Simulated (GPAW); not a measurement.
# Band structure of Mg₂Si

Mg₂Si in the cubic space group Fm3̄m, with a = 6.350 Å. The plot shows bands taken from a PBE calculation by GPAW (a plane-wave cutoff of 450 eV). Dots are the computed points. Zero is the top of the valence band.

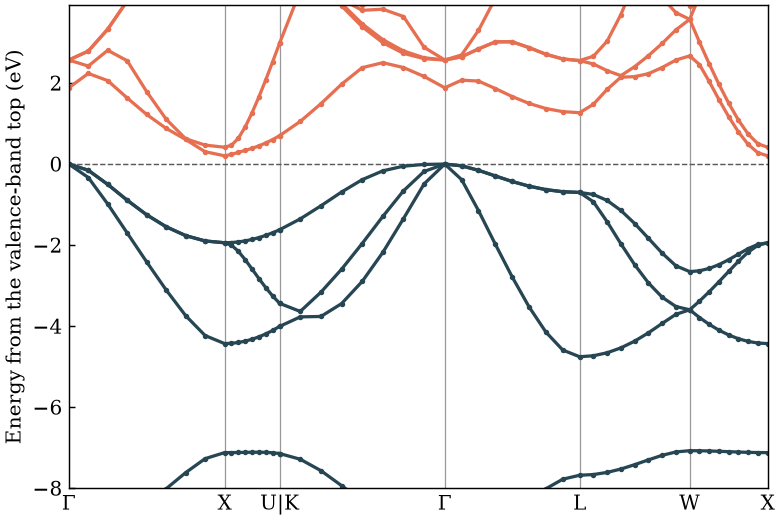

Along this path the valence-band top lies at Γ and the conduction-band bottom at X. The gap between them is 0.20 eV and indirect; the smallest vertical gap is 1.88 eV, at Γ. The uppermost set of filled bands, three in number, spans 4.8 eV on these lines. Gaps from PBE tend to fall short of measured ones, often by a third or more.

| point | highest filled (eV) | lowest empty (eV) | difference (eV) |
| --- | --- | --- | --- |
| Γ | 0.00 | 1.88 | 1.88 |
| X | −1.94 | 0.20 | 2.15 |
| U | −1.62 | 0.70 | 2.32 |
| K | −1.62 | 0.70 | 2.32 |
| L | −0.70 | 1.27 | 1.97 |
| W | −2.65 | 2.67 | 5.32 |

Wall times in the study that this comes from, which may hold more runs than are used here (GPAW, PBE, Mg2Si, 3 atoms, cutoff 450 eV), all on 8 MPI ranks of Intel Xeon Platinum 8488C (Sapphire Rapids), shared host:

| run | k-mesh | wall time |
| --- | --- | --- |
| SCF | 6×6×6 | 5.1 s |
| bands | – | 6.3 s |

Each time is that of one step. Some steps read the files of earlier runs, which need not all be listed here.
